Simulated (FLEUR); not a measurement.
## Au: 5 runs along one coordinate

System: Au (1 atom in the cell).
Method: Kohn-Sham DFT of a periodic cell, LDA, all-electron, no spin polarisation (FLEUR MaX-R8.1 (later development tree)).

The 5 runs differ only in the geometry, by an even scaling of the cell at fixed fractional positions. The structure derives from a Materials Project entry.

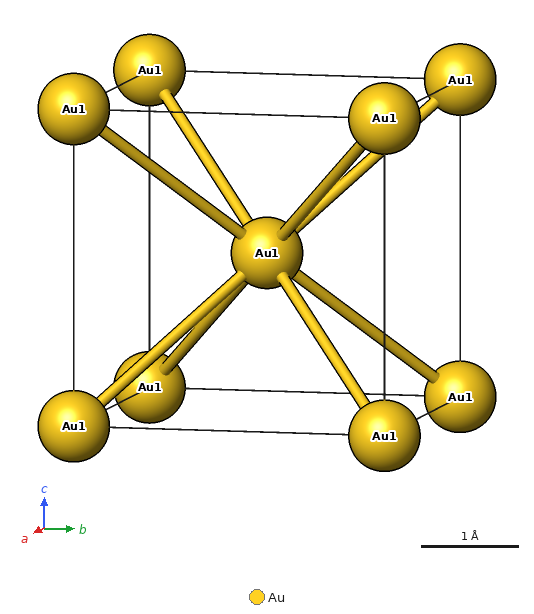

Figure 1. The structure of run 3 (ball-and-stick view of the cell 2 times as large as that of the calculation, set on its symmetry axes, seen slightly off an axis; atoms are numbered from 1 in the order of the input). An atom can appear more than once, as a periodic image.

### Input of run 3
```
<?xml version="1.0" encoding="UTF-8" standalone="no"?>
<fleurInput fleurInputVersion="0.39">
   <comment>
      Au                                                                                                  
   </comment>
   <calculationSetup>
      <cutoffs Kmax="4.1" Gmax="12.7" GmaxXC="12.7" numbands="0"/>
      <scfLoop itmax="60" minDistance="0.00001" maxIterBroyd="15" imix="Anderson" alpha="0.05" precondParam="0.0" spinf="2.0" sdNocoIR="T"/>
      <coreElectrons ctail="T" frcor="F" kcrel="0" coretail_lmax="0"/>
      <xcFunctional name="vwn" relativisticCorrections="F"/>
      <magnetism jspins="1"/>
      <soc l_soc="F" theta="0.0" phi="0.0" spav="F"/>
      <expertModes spex="0" secvar="F"/>
      <geometryOptimization l_f="F" forcealpha="1.0" forcemix="BFGS" epsdisp="0.00001" epsforce="0.00001"/>
      <ldaU l_linMix="F" mixParam="0.05" spinf="1.0"/>
   </calculationSetup>
   <cell>
      <bzIntegration valenceElectrons="19.0" mode="hist" fermiSmearingEnergy="0.00183747">
         <kPointListSelection listName="default-1"/>
         <!-- k-points included here -->
         <xi:include xmlns:xi="http://www.w3.org/2001/XInclude" href="kpts.xml"> </xi:include>
      </bzIntegration>
      <!-- symmetry operations included here -->
      <xi:include xmlns:xi="http://www.w3.org/2001/XInclude" href="sym.xml"> </xi:include>
      <bulkLattice scale="1.0000000000">
         <bravaisMatrix>
            <row-1>   -3.1317845247897176     3.1317845247897176     3.1317845247897176</row-1>
            <row-2>    3.1317845247897176    -3.1317845247897176     3.1317845247897176</row-2>
            <row-3>    3.1317845247897176     3.1317845247897176    -3.1317845247897176</row-3>
         </bravaisMatrix>
      </bulkLattice>
   </cell>
   <atomSpecies>
      <species name="Gold (Au)" element="Au" atomicNumber="79">
         <mtSphere radius="2.46" gridPoints="829" logIncrement="0.016"/>
         <atomicCutoffs lmax="10" lnonsphr="10"/>
         <electronConfig flipSpins="F">
            <coreConfig>(1s1/2) (2s1/2) (2p1/2) (2p3/2) (3s1/2) (3p1/2) (3p3/2) (4s1/2) (3d3/2) (3d5/2) (4p1/2) (4p3/2) (4d3/2) (4d5/2) (4f5/2) (4f7/2)</coreConfig>
            <valenceConfig>(5s1/2) (5p1/2) (5p3/2) (6s1/2) (5d3/2) (5d5/2)</valenceConfig>
            <stateOccupation state="(6s1/2)" spinUp="0.500000" spinDown="0.500000"/>
         </electronConfig>
         <energyParameters s="6" p="6" d="5" f="5"/>
         <lo type="SCLO" l="0" n="5" eDeriv="0"/>
         <lo type="SCLO" l="1" n="5" eDeriv="0"/>
         <lo type="SCLO" l="1" n="5" eDeriv="1"/>
         <lo type="SCLO" l="2" n="5" eDeriv="2"/>
         <lo type="SCLO" l="3" n="5" eDeriv="2"/>
      </species>
   </atomSpecies>
   <atomGroups>
      <atomGroup species="Gold (Au)">
         <relPos label="                   1">.0000000000 .0000000000 .0000000000</relPos>
         <force calculate="T" relaxXYZ="TTT"/>
      </atomGroup>
   </atomGroups>
   <output dos="F" band="F" slice="F">
      <checks vchk="F" cdinf="F"/>
      <bandDOS minEnergy="-.5*Htr" maxEnergy="0.5*Htr" sigma="0.015" storeEVData="T"/>
      <vacuumDOS vacdos="F" integ="F" star="F" nstars="0" locx1="0.0" locy1="0.0" locx2="0.0" locy2="0.0" nstm="0" tworkf="0.0"/>
      <unfoldingBand unfoldBand="F" supercellX="1" supercellY="1" supercellZ="1"/>
      <plotting iplot="0" polar="F">
         <plot TwoD="T" vec1="  1.0  0.0  0.0" vec2="  0.0  1.0  0.0" vec3="  0.0  0.0  1.0" zero="  0.0  0.0  0.0" file="plot"/>
      </plotting>
      <chargeDensitySlicing numkpt="0" minEigenval="0.0" maxEigenval="0.0" nnne="0" pallst="F"/>
      <specialOutput eonly="F"/>
      <moessbauerParams electricFieldGradient="T" isomerShift="T" coreHyperfine="T" valenceHyperfine="T"/>
      <magneticCircularDichroism mcd="F" energyLo="-10.0" energyUp="0.0"/>
   </output>
  <!-- We include the file relax.xml here to enable relaxations (see documentation) -->
  <xi:include xmlns:xi="http://www.w3.org/2001/XInclude" href="relax.xml"> <xi:fallback/> </xi:include>
</fleurInput>
```

Command:
```bash
inpgen -f crystal.txt -profile fastHighL; fleur_MPI
```

Lattice vectors (Å) and fractional positions of run 3:
```
  -1.657269    1.657269    1.657269
   1.657269   -1.657269    1.657269
   1.657269    1.657269   -1.657269
Au  0.000000  0.000000  0.000000
```

Run 2 has the same physical settings and fractional positions; its lattice vectors (Å) are:
```
  -1.634871    1.634871    1.634871
   1.634871   -1.634871    1.634871
   1.634871    1.634871   -1.634871
```

### Results, with one run withheld

| run | volume per atom (Å³) | free energy per atom, from the lowest run given (meV) |
| --- | --- | --- |
| 1 | 17.115 | 0.00 |
| 2 | 17.479 | ? |
| 3 | 18.207 | 63.52 |
| 4 | 18.935 | 131.74 |
| 5 | 19.299 | 171.73 |

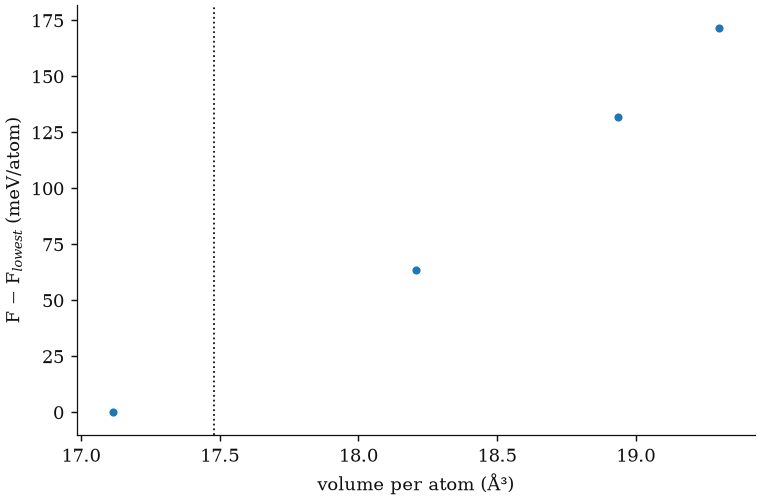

Figure 2. Free energy per atom of the runs given; the dotted line marks run 2.

What should run 2 give?

A quadratic polynomial in V^(−2/3) (the Birch–Murnaghan form), fitted to the 4 runs given, misses them by at most 0.12 meV per atom. With x = V^(−2/3) − 0.14370 Å⁻², it reads F = 76.175 − 16547 x + 7.9486e+05 x² (meV per atom). At run 2 it gives 15.28 meV per atom, and the run itself gives 14.73. The fit has no minimum inside this range. The fit misses that run by 0.55 meV per atom.

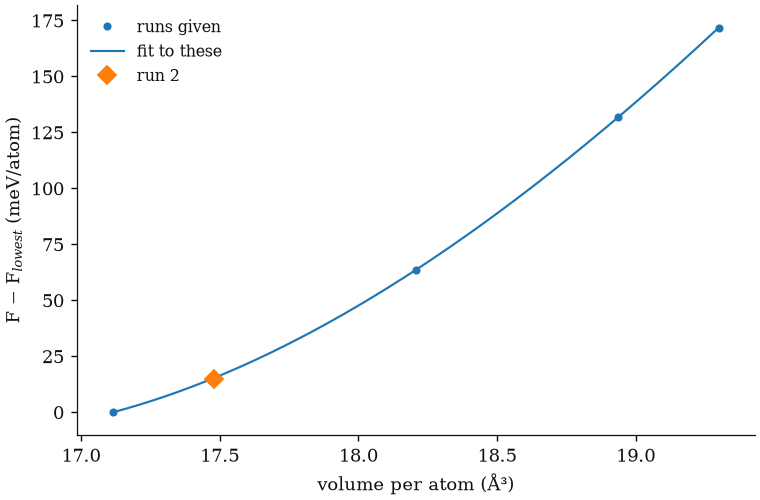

Figure 3. The fit and the withheld run.

### Output (run 2)
```
Welcome to FLEUR        (www.flapw.de)
      MaX-Release 8.1          (www.max-centre.eu)

 ========== k-point set info ==========
 Selected k-point list: default-1
 k-point list type: mesh
 11 x 11 x 11
 Number of k points: 56

 ------------Calculation Setup---------------------------
 Number of MPI-tasks      :            1
 Number of PE/node        :            1
 Number of OMP-threads    :            1
 Most efficient MPI parallelization for:
           1           2           4           7           8          14          28          56
 Additional eigenvalue parallelization possible
 Number of basis functions:          179
 Approximate size of matrices (H+S) per k-point:         0.000 GB
 --------------------------------------------------------

 Iteration:     1   Distance:      16.30900328 me/bohr^3

 Iteration:     2   Distance:      14.56750782 me/bohr^3

 Iteration:     3   Distance:       6.55890078 me/bohr^3

 Iteration:     4   Distance:       2.15135500 me/bohr^3

 Iteration:     5   Distance:       1.91033967 me/bohr^3

 Iteration:     6   Distance:       0.15043136 me/bohr^3

 Iteration:     7   Distance:       0.04007675 me/bohr^3

 Iteration:     8   Distance:       0.01845445 me/bohr^3

 Iteration:     9   Distance:       0.00202001 me/bohr^3

 Iteration:    10   Distance:       0.00372578 me/bohr^3

 Iteration:    11   Distance:       0.00003155 me/bohr^3

 Iteration:    12   Distance:       0.00000802 me/bohr^3

 ********************************************************************
 Run finished successfully
 Stop message:
   all done
 ********************************************************************
```

Notes: Spin–orbit coupling is left out, which matters for Au.

Run times: 5 timed runs behind this (LDA equation of state) took 9.6 to 12 s of wall time each (median 11 s), on one thread of Arm Neoverse V2. The hosts were shared, so the times are rough.
